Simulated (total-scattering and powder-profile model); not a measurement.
# KBF₄: how vibrations blur the distances

KBF₄, orthorhombic, space group Pnma (No. 62), with a = 8.659 Å, b = 5.480 Å and c = 7.030 Å. G(r) was computed for X-rays from the same positions with three strengths of thermal motion, and cut at Q = 30 Å⁻¹.

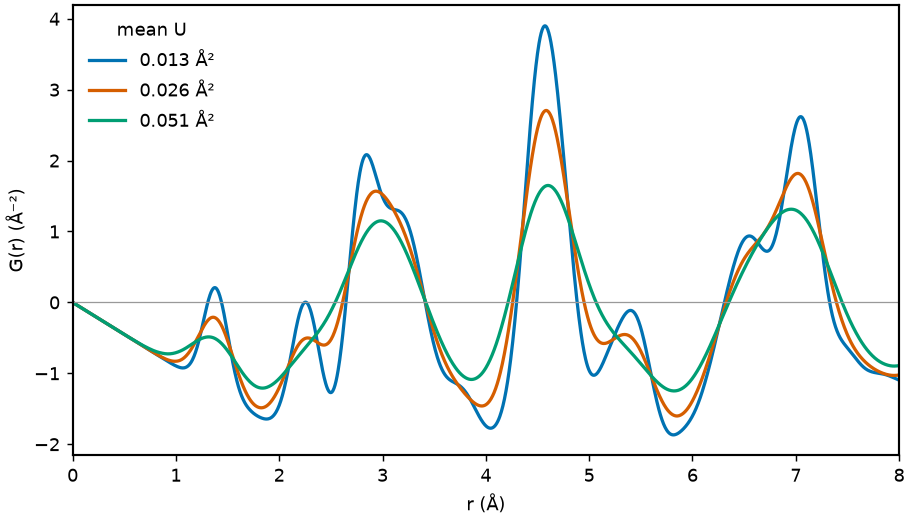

The highest peak shown, at 4.57 Å, sinks from 3.9 to 1.6 Å⁻² as the mean square displacement of the atoms (along one direction) goes from 0.013 to 0.051 Å². A pair's distance spreads by the displacements of both atoms, so its peak has the variance Uᵢ + Uⱼ; the number of pairs, and with it the area, stays. The model lets near neighbours move partly together, which keeps the first peaks sharper than the far ones.
